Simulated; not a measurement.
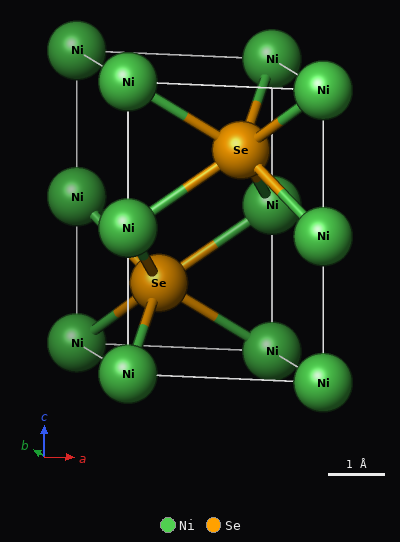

*The structure (ball-and-stick view of the cell of the calculation, seen slightly off an axis).*

**Single-point calculation of NiSe**

System: NiSe (P6₃/mmc, 4 atoms in the cell).
Method: DFT PBEsol, scalar-relativistic, plane waves, PAW, no spin polarisation.

The structure derives from an entry of the Crystallography Open Database. It belongs to a series of runs on one base structure; here: no spin polarisation.

## Output
```
Engine: dft, x86_64-unknown-linux-gnu
Pseudopotentials: kind: paw
Pseudopotential: Ni, paw, valence charge 18, recommended cutoff 420 eV (normal), Ni.paw
Pseudopotential: Se, paw, valence charge 16, recommended cutoff 420 eV (normal), Se.paw
Functional definition: PBEsol
  exchange = pbesol_x
  correlation = pbesol_c
Crystal: 4 atoms, lattice volume = 62.181 Å³
Basis set: ecut = 420 eV, 1193 PW (Γ), exchange–correlation on 50×50×72 points (8 copies of the dense FFT grid, shifted against one another)
Bands: 41, of which v1, the nominal top of the filled ones, is band 34 counted from 1 (33 counted from 0)
Symmetry: 24 space group operations
Space group: P63/mmc (ITA 194), of the structure as read, at distance tolerance 4.0e-5 Å
k-points: 56 of 600
Non-local potential: Ni, projectors of the file, l = 0: 3, l = 1: 2, l = 2: 3, l = 3: 1
Non-local potential: Se, projectors of the file, l = 0: 2, l = 1: 2, l = 2: 3, l = 3: 1
PAW form: soft (Blöchl's): semilocal exchange-correlation on the pseudo side does not see the compensation charge
PAW frozen core: Ni, regenerated for the run's functional, and the local potential with it (the file was generated under x = pbe(κ = 0.804, μ = 0.2195149727645171), c = pbe(β = 0.06672455060314922))
PAW frozen core: Se, regenerated for the run's functional, and the local potential with it (the file was generated under x = pbe(κ = 0.804, μ = 0.2195149727645171), c = pbe(β = 0.06672455060314922))
PAW one-centre angular grid: Ni, 590 points (default); XC on 64 Gauss nodes
PAW one-centre angular grid: Se, 590 points (default); XC on 64 Gauss nodes
Initial density: superposition of atomic densities (neutral atoms: chi_scale 0, normalization atom), corrected by the library's trained network
Initial wavefunctions: pseudopotential atomic-orbital guess
Functional: x = pbesol(κ = 0.804, μ = 0.12345679012345678), c = pbesol(β = 0.046)
SCF iter   1: F=—  HF=-22459.428365 eV  |F-HF|=—  |Δ(HF+E_count)|=         —  Δρ=1.43e-2  dr2=6.90e-2  ethr=1.77e-3  ⟨swp⟩=5.8  Hψ=8047  notcnv=0  defer=13
preconditioner: auto → LDOS  [metal: Δε(μ)=0.015 eV  Ē_g=8.741 eV  σ=0.050 eV  W_gap=0.17  n_scr=22 (ndim 8)  ℏωp=26.6 eV  f_vac=0.021  D(μ)=4.10/eV (n_scr^D=40)  β→1.0]
SCF iter   2: F=—  HF=-22459.431250 eV  |F-HF|=—  |Δ(HF+E_count)|=   2.88e-3  Δρ=1.24e-2  dr2=4.49e-2  ethr=1.01e-4  ⟨swp⟩=2.4  Hψ=4958  notcnv=0  defer=114
SCF iter   3: F=—  HF=-22459.417605 eV  |F-HF|=—  |Δ(HF+E_count)|=   1.36e-2  Δρ=1.86e-3  dr2=2.31e-3  ethr=6.60e-5  ⟨swp⟩=2.1  Hψ=4057  notcnv=0  defer=58
automatic band count: iteration 3 solves 40 bands in place of 41: the levels show a gap, and the empty bands left out lie too high to hold charge; the band table lists the bands solved (type scf.n_extra_bands for more)
SCF iter   4: F=—  HF=-22459.417452 eV  |F-HF|=—  |Δ(HF+E_count)|=   1.53e-4  Δρ=1.52e-3  dr2=1.14e-3  ethr=3.39e-6  ⟨swp⟩=4.2  Hψ=4623  notcnv=0  defer=111
automatic band count: iteration 4 solves 41 bands in place of 40: the levels no longer show a gap clear of their residuals, so the SCF keeps every band
SCF iter   5: F=—  HF=-22459.417324 eV  |F-HF|=—  |Δ(HF+E_count)|=   1.28e-4  Δρ=1.98e-4  dr2=1.57e-5  ethr=1.68e-6  ⟨swp⟩=1.0  Hψ=2745  notcnv=0  defer=110
SCF iter   6: F=—  HF=-22459.417285 eV  |F-HF|=—  |Δ(HF+E_count)|=   3.92e-5  Δρ=3.68e-5  dr2=6.32e-7  ethr=2.30e-8  ⟨swp⟩=2.5  Hψ=3721  notcnv=0  defer=110
SCF iter   7: F=-22459.417285 eV  HF=-22459.417285 eV  |F-HF|=3.22e-8  |Δ(HF+E_count)|=   4.35e-8  Δρ=1.14e-5  dr2=4.95e-8  ethr=1.47e-10  ⟨swp⟩=8.9  Hψ=10483  notcnv=0
SCF 1 converged in 7 iterations: F = -22459.417285 eV  dr2 = 4.95e-8
  greatest PAW one-centre occupation: 1.001 electrons in one spin orbital (limit 2), on the Ni atom at site 1 (counted from 0), in its partial waves of l = 1
```

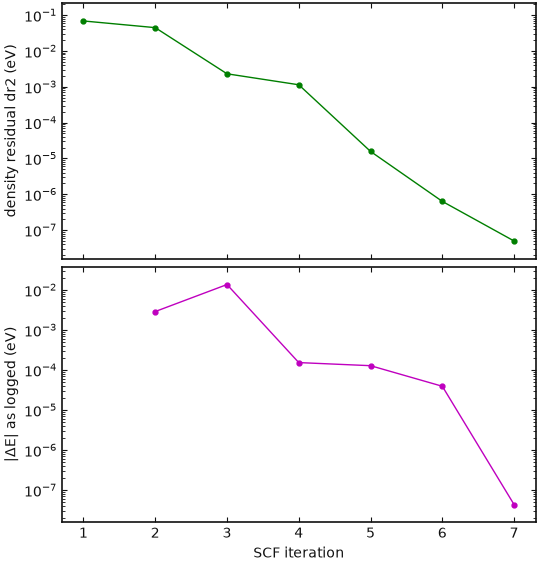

*Convergence of the self-consistent field: density residual dr2 and size of the energy change against the SCF iteration.*

The residual falls at every step.

```
SCF converged after 7 iterations
Free energy (F): -22459.417285 eV
Harris-Foulkes:  -22459.417285 eV  (|F-HF|=3.22e-8)
Internal energy: -22459.412119 eV  (E = F + TS)
E sigma→0 (E₀):  -22459.414702 eV
Entropy (-TS):   -0.005166 eV (-1.292 meV/atom)
Fermi energy:    13.890331 eV
--- Per-component energies (eV) ---
  E_band       = -1332.435182
  E_kinetic    = 803.831827
  E_local      = -12143.093924  (includes V_loc(G=0)·N_el)
  E_nonlocal   = 105.660333
  E_hartree    = 5475.662001
  E_xc         = -373.906309
  E_vxc        = -412.724058  (∫ρ·V_xc dr)
  E_paw        = -6939.888922  (= ΣΔE_a)
  E_vpaw       = -637.448435  (= ΣTr[D̂ρ^β])
  E_aug_tail   = -0.000188  (compensation charges beyond the density's cutoff)
  E_ewald      = -9390.088416
  E_core_change = 2.411479  (= ΣΔE_core)
  E_smearing   = -0.005166  (= −TS)
  E_closure    = -0.000000  (closes the sum)
  Σ components = -22459.417285   (vs F -22459.417285, Δ=0.00e0)
--- Forces (eV/Å), atoms counted from 1 ---
  atom   1  Ni    -0.00000000    -0.00000000     0.00000000
  atom   2  Ni    -0.00000000    -0.00000000     0.00000000
  atom   3  Se     0.00000000    -0.00000000     0.00000000
  atom   4  Se     0.00000000     0.00000000     0.00000000
  max |Σ_I F_I| component: 1.39e-17 eV/Å
--- Stress (GPa, compression-positive) ---
       -5.211194      -0.000000      -0.000000
       -0.000000      -5.211194      -0.000000
       -0.000000      -0.000000      -9.024121
  P = ⅓ Tr σ = -6.4822 GPa (-64.822 kbar)
--- Band table (eV; the first three rows and the last of 56) ---
  k-point 0: bands = ["-88.9198", "-88.9156", "-49.5041", "-49.4924", "-49.4924", "-49.4875", "-49.4875", "-49.4504", "-34.6822", "-34.6822", "-34.6818", "-34.6818", "-34.6815", "-34.6815", "-34.6796", "-34.6796", "-34.6784", "-34.6782", "-1.7111", "0.5570", "6.6578", "9.4522", "9.4522", "11.0146", "11.6476", "11.6476", "11.8711", "11.8711", "12.6254", "12.6254", "12.6307", "12.6307", "13.6730", "13.8872", "15.4320", "15.4320", "16.8212", "17.1242", "20.2672", "20.2672", "23.6004"]
  k-point 1: bands = ["-88.9196", "-88.9159", "-49.5005", "-49.4921", "-49.4921", "-49.4878", "-49.4878", "-49.4540", "-34.6822", "-34.6822", "-34.6818", "-34.6818", "-34.6814", "-34.6814", "-34.6798", "-34.6798", "-34.6784", "-34.6782", "-1.6041", "0.3218", "7.0700", "9.5411", "9.5411", "11.0364", "11.4292", "11.4292", "11.6982", "11.6982", "12.4338", "12.4338", "13.1938", "13.2362", "13.2362", "13.4485", "15.3484", "15.3484", "17.1042", "17.7277", "20.2594", "20.2594", "22.5342"]
  k-point 2: bands = ["-88.9188", "-88.9167", "-49.4912", "-49.4912", "-49.4907", "-49.4887", "-49.4887", "-49.4639", "-34.6821", "-34.6821", "-34.6818", "-34.6818", "-34.6811", "-34.6811", "-34.6801", "-34.6801", "-34.6784", "-34.6782", "-1.2920", "-0.2178", "8.1236", "9.8037", "9.8037", "10.7189", "10.7864", "10.7864", "11.8399", "11.8399", "12.2584", "12.2584", "12.3261", "12.9494", "13.9727", "13.9727", "15.0838", "15.0838", "17.7799", "18.5193", "20.3435", "20.3435", "21.4309"]
  k-point 55: bands = ["-88.9177", "-88.9177", "-49.4911", "-49.4911", "-49.4908", "-49.4908", "-49.4771", "-49.4771", "-34.6815", "-34.6815", "-34.6812", "-34.6812", "-34.6811", "-34.6811", "-34.6808", "-34.6808", "-34.6774", "-34.6774", "0.3504", "0.3504", "7.5456", "7.5456", "8.3001", "8.3001", "10.2991", "10.2991", "12.0801", "12.0801", "12.2347", "12.2347", "12.5210", "12.5210", "12.8170", "12.8170", "15.3791", "15.3791", "19.2165", "19.2165", "20.2286", "20.2286", "22.5493"]
```

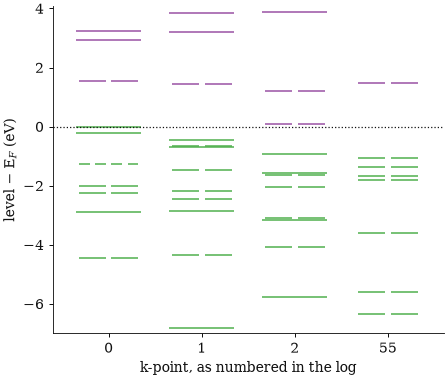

*Kohn–Sham levels near the Fermi level (dotted) at the few k-points that the log prints; levels within 0.02 eV of each other stand side by side.*

The system is metallic on the full mesh.

This output came from the following input.

## The input
```yaml
crystal:
  lattice:
    - [3.6613011622, 0.0, 0.0]
    - [-1.8306505811, 3.1707798173, 0.0]
    - [0.0, 0.0, 5.356200947]
  atoms:
    - { symbol: Ni, position: [0.0, 0.0, 0.0] }
    - { symbol: Ni, position: [0.0, 0.0, 0.5] }
    - { symbol: Se, position: [0.3333333333, 0.6666666667, 0.25] }
    - { symbol: Se, position: [0.6666666667, 0.3333333333, 0.75] }
basis:
  ecutwfc: 420
  ecutrho_ratio: 4
kpoints:
  mp_grid: { grid: [10, 10, 6] }
hamiltonian:
  xc: pbesol
scf:
  occupations: { method: gaussian, width: 0.05 }
output:
  forces: true
  stress: true
  eigenvalues: true
```

Launched with:
```bash
dft run input.yaml --threads 4 --pin off --max-ram 9216MiB --backend cpu --events-out ev --progress --plain --runs-dir out
```

## Summary

| quantity | value |
| --- | --- |
| outcome | converged |
| space group (tolerance 0.01 Å) | P6₃/mmc (194) |
| electrons treated | 68 |
| free energy | −22459.4173 eV |
| Fermi energy | 13.890 eV |
| gap on the k-point mesh | none (metallic) |
| pressure | −6.48 GPa |
| largest force (length of the vector) | under 0.001 eV/Å |
| hardware | 4 threads of Intel Xeon (Granite Rapids), 32 GiB of memory available, shared host |
| wall time | 1.1 s (CPU time 3.7 s) |
| peak memory | 0.49 GiB |

The run has no spin polarisation, so a magnetic state may lie lower. The cell is under a tension of 6.5 GPa at this level, so it is not at its equilibrium volume.
